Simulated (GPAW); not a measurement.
# GaSb3: plasmons and their dispersion

What would EELS show for GaSb3 at finite q?

Program: GPAW 26.7.0. Level of theory: DFT, LDA, plane-wave PAW (GPAW data sets), scalar-relativistic, RPA, finite momentum transfer. Results are calculated unless marked as measured.

## (1) Set-up

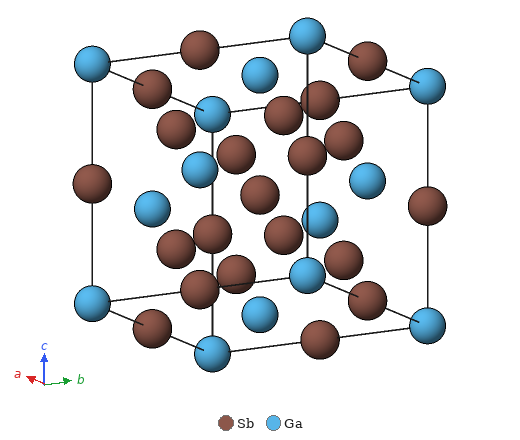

The starting structure, seen from a free direction (antimony brown, gallium blue). This picture shows the conventional cell, with its axes. Some periodic images of atoms are drawn too.

Coordinates:

```cif
data_structure
_symmetry_space_group_name_H-M 'Fm-3m'
_symmetry_Int_Tables_number 225
_cell_length_a 7.4612
_cell_length_b 7.4612
_cell_length_c 7.4612
_cell_angle_alpha 90.000
_cell_angle_beta 90.000
_cell_angle_gamma 90.000
_cell_volume 415.36
loop_
_atom_site_label
_atom_site_type_symbol
_atom_site_symmetry_multiplicity
_atom_site_Wyckoff_symbol
_atom_site_fract_x
_atom_site_fract_y
_atom_site_fract_z
_atom_site_occupancy
Sb1 Sb 4 b 0.50000 0.00000 0.00000 1
Sb2 Sb 8 c 0.25000 0.25000 0.75000 1
Ga1 Ga 4 a 0.00000 0.00000 0.00000 1
```

## (2) Ground state

The self-consistent density comes first; it also tells whether there is a gap, which decides the occupations and the need for a Drude term.

This step: DFT, LDA, plane-wave PAW (GPAW data sets), scalar-relativistic, ground state (GPAW 26.7.0).

The input, gs.py:

```python
from ase import Atoms
from ase.dft.bandgap import bandgap
from gpaw import GPAW, PW, FermiDirac

atoms = Atoms(['Sb', 'Sb', 'Sb', 'Ga'],
              cell=[[0.00000000, 3.73059500, 3.73059500],
                    [3.73059500, 0.00000000, 3.73059500],
                    [3.73059500, 3.73059500, 0.00000000]],
              scaled_positions=[[0.50000000, 0.50000000, 0.50000000],
                                [0.75000000, 0.75000000, 0.75000000],
                                [0.25000000, 0.25000000, 0.25000000],
                                [0.00000000, 0.00000000, 0.00000000]],
              pbc=[True, True, True])
atoms.calc = GPAW(mode=PW(450), xc='LDA', kpts={'size': (5, 5, 5), 'gamma': True},
                  occupations=FermiDirac(0.05), maxiter=150, txt='gs.txt')
print('energy (eV)', atoms.get_potential_energy())
print('Fermi level (eV)', atoms.calc.get_fermi_level())
print('valence electrons', atoms.calc.get_number_of_electrons())
print('gap (eV)', bandgap(atoms.calc, output=None)[0])
print('direct gap (eV)', bandgap(atoms.calc, direct=True, output=None)[0])
atoms.calc.write('gs.gpw')
```

Run with:

```
$ OMP_NUM_THREADS=1 python gs.py
```

Numbers of over 12 decimals in the logs are rounded to 6 here.

Output:

```text
__  _  _
 | _ |_)|_||  |
 |__||  | ||/\| - 26.7.0

Versions:
  Python: 3.12.14
  ASE:    3.29.0
  Numpy:  2.5.5
  Scipy:  1.18.1
  Libxc:  7.0.0

Input parameters:
  mode=PW(ecut=450.000000),
  kpts=MonkhorstPack(size=(5, 5, 5), gamma=True),
  maxiter=150,
  occupations=Occupations(name='fermi-dirac', width=0.05, fixmagmom=False),
  xc=XC(name='LDA')

Diagonalizing LCAO Hamiltonian
Converting LCAO to pw mode

[...]
| band index |      eig [eV] | occ [0-2] |
|          0 |       -22.246 |     2.000 |
|        ... |               |           |
|         20 |         4.409 |     2.000 |
|         21 |         4.409 |     2.000 |
[...]
|         29 |        10.558 |     0.000 |
|         30 |        13.564 |     0.000 |

No gap
No difference between direct/indirect transitions

--- standard output ---
energy (eV) -18.040669
Fermi level (eV) 6.624565
valence electrons 48.0
gap (eV) 0.0
direct gap (eV) 0.0
[key lines of the parts left out:]
Converged in 8 steps
Free energy:     -18.050258
dipole moment: (-19.412679, -19.412679, -19.412679)  # |e|*Ang
```

Wall time 16 s (1 thread of Arm Neoverse V1, shared host); peak memory 0.17 GiB.

This step gave:

```
energy       : -18.04 eV
Fermi energy : 6.625 eV
electrons    : 48
```

There are states at the Fermi level within the smearing, so the occupations stay smeared.

## (3) Bands for the response

At the fixed density, many empty bands are solved on the mesh of the response, since the spectrum sums over them.

This step: DFT, LDA, plane-wave PAW (GPAW data sets), scalar-relativistic, bands at fixed density (GPAW 26.7.0).

The input, nscf.py:

```python
from ase.dft.bandgap import bandgap
from gpaw import GPAW, FermiDirac

calc = GPAW('gs.gpw').fixed_density(kpts={'size': (8, 8, 8), 'gamma': True}, nbands=79, convergence={'bands': 73},
                                    occupations=FermiDirac(0.05), txt='nscf.txt')
print('gap (eV)', bandgap(calc, output=None)[0])
print('direct gap (eV)', bandgap(calc, direct=True, output=None)[0])
print('top band over the Fermi level (eV)', min(calc.get_eigenvalues(kpt=k)[72] for k in range(len(calc.get_ibz_k_points()))) - calc.get_fermi_level())
calc.write('full.gpw', mode='all')
```

Run with:

```
$ OMP_NUM_THREADS=1 python nscf.py
```

Output:

```text
Diagonalizing LCAO Hamiltonian
Converting LCAO to pw mode
convergence criteria:
- Maximum integral of absolute [eigenst]ate change: 4e-08 eV^2 / valence electron
maximum number of iterations: 150

SCF iterations
|iter     |      energy | eigst |  dens |
|iter:   1||             | +3.51 |       |
|iter:   2||             | +2.42 |       |
|iter:   3||             | +1.71 |       |
[...]
|iter:  24||             | -6.86 |       |
|iter:  25||             | -7.21 |       |
|iter:  26||             | -7.52c|       |
SCF steps: 26
  __  _  _
 | _ |_)|_||  |
 |__||  | ||/\| - 26.7.0

Versions:
  Python: 3.12.14
  ASE:    3.29.0
  Numpy:  2.5.5
  Scipy:  1.18.1
  Libxc:  7.0.0

Input parameters:
  mode=PW(ecut=450.000000),
  convergence={'bands': 73},
  gpts=array([27, 27, 27]),
  kpts=MonkhorstPack(size=(8, 8, 8), gamma=True),
  maxiter=150,
  nbands=79,
  occupations=Occupations(name='fermi-dirac', width=0.05, fixmagmom=False),
  parallel={},
  xc=XC(name='LDA')

--- standard output ---
gap (eV) 0.0
direct gap (eV) 0.0
top band over the Fermi level (eV) 23.093008
```

It took 4.7 min on 1 thread; peak memory 0.27 GiB.

## (4) Loss at finite momentum

At finite momentum transfer the loss function −Im 1/ε shows plasmons and single-particle transitions.

This step: DFT, LDA, plane-wave PAW (GPAW data sets), scalar-relativistic, RPA, finite momentum transfer (GPAW 26.7.0).

The input, eels.py:

```python
import numpy as np
from gpaw.response.df import DielectricFunction

df = DielectricFunction('full.gpw', frequencies={'type': 'nonlinear', 'domega0': 0.03, 'omega2': 8},
                        ecut=80,
                        eta=0.2,
                        nbands=73,
                        txt='df.txt')
for i, q_c in enumerate([[0.0000000000, 0.1250000000, 0.0000000000], [0.0000000000, 0.2500000000, 0.0000000000], [0.0000000000, 0.3750000000, 0.0000000000], [0.0000000000, 0.5000000000, 0.0000000000]]):
    df.get_eels_spectrum(xc='RPA', q_c=np.array(q_c), filename=f'eels_{i}.csv')
```

Run with:

```
$ OMP_NUM_THREADS=1 python eels.py
```

Output:

```text
Using integrator: PointIntegrator
NonLinearFrequencyDescriptor(from 0.000 to 57.539 eV, 483 points)
Nonperiodic BCs:  [False False False]
Using integrator: PointIntegrator
NonLinearFrequencyDescriptor(from 0.000 to 57.539 eV, 483 points)
Nonperiodic BCs:  [False False False]
Using integrator: PointIntegrator

Calculating chi0 body with:
    Ground state adapter containing:
    Number of spins: 1
    Number of kpoints: 512
    Number of irreducible kpoints: 29
    Number of completely occupied states: 21
    Number of partially occupied states: 28

    Linear response parametrization:
    q_c: [0.0, 0.125, 0.0]
    Number of frequency points: 483
    Planewave cutoff: 80.0
    Number of bands: 73
    Number of planewaves: 169
    Broadening (eta): 0.2

Integrating chi0 body.

Symmetries of q_c:
    Direct symmetries (Uq -> q): 6
    Indirect symmetries (TUq -> q): 0
In total 6 allowed symmetries.

120 groups of equivalent kpoints. 76.5625% reduction.

Integral kind: spectral function
```

It took 4.7 min on 1 thread; peak memory 0.85 GiB.

Numbers from this step:

* centre of weight of the strongest loss peak in the window: 15.60 eV

The loss function −Im 1/ε(q,E) has structure finer than the step of the table below, so its rows give means over 2.5 eV, whole bins alone (the curve runs from 0 to 23.0 eV). Peaks (eV: height): q = 0.18 Å⁻¹ 15.73: 4.34; q = 0.36 Å⁻¹ 16.03: 4.52; q = 0.55 Å⁻¹ 17.07: 4.22; q = 0.73 Å⁻¹ 17.50: 3.93.

The momentum lies along (0.58, -0.58, 0.58); shown as far as the bands summed reach, 23 eV; sum at mesh points, not converged in k. Table of loss function −Im 1/ε(q,E) by energy loss; means over each step:

```tsv
energy loss (eV)	q = 0.18 Å⁻¹	q = 0.36 Å⁻¹	q = 0.55 Å⁻¹	q = 0.73 Å⁻¹
2.5	0.0243	0.0332	0.0482	0.0580
5.0	0.0641	0.0746	0.0952	0.121
7.5	0.135	0.143	0.181	0.204
10.0	0.451	0.410	0.335	0.324
12.5	1.24	0.918	0.596	0.392
15.0	3.50	3.05	2.19	1.21
17.5	2.05	2.54	3.13	3.22
20.0	0.519	0.561	0.811	1.36
```

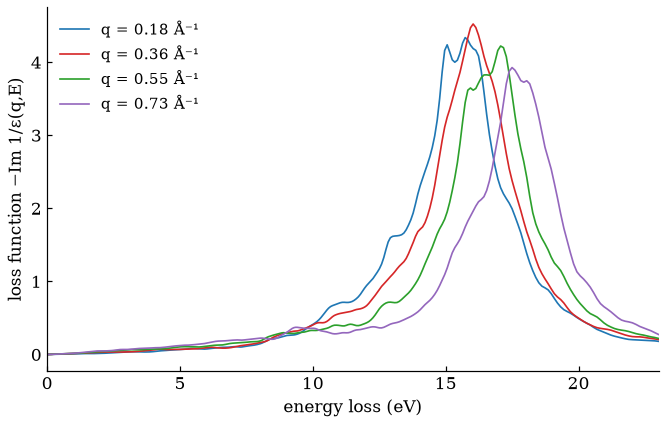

Loss function −Im 1/ε(q,E) against energy loss.

## (5) Results

| Property | Result |
| --- | --- |
| centre of weight of the strongest loss peak in the window (loss at finite momentum, q = 0.18 per Å) | 15.6 eV |

**Reading.** At q = 0.18 Å⁻¹ the loss function has distinct maxima near 15.0 eV and 15.8 eV. Loss at finite momentum: the centre of weight of the main loss peak, taken over the points above half height, moves from 15.6 eV at q = 0.18 Å⁻¹ to 17.8 eV at 0.73 Å⁻¹. Heights and fine structure depend on the k-mesh and the broadening typed. Spin-orbit coupling is left out although heavy atoms are present. The window ends at 23 eV, and stronger loss can lie above it. 

[Machine, clock and banner lines and Python warnings are left out of the logs.]

[Logs are printed without paths, hosts, clocks, repeated set-up lines and the standing remarks that a program may print on its own settings, such as how far it seeks lower states.]

[Hosts, paths, dates, database ids (printed as entryN), source tags and the programs' standing remarks are cut or masked in the printed files.]
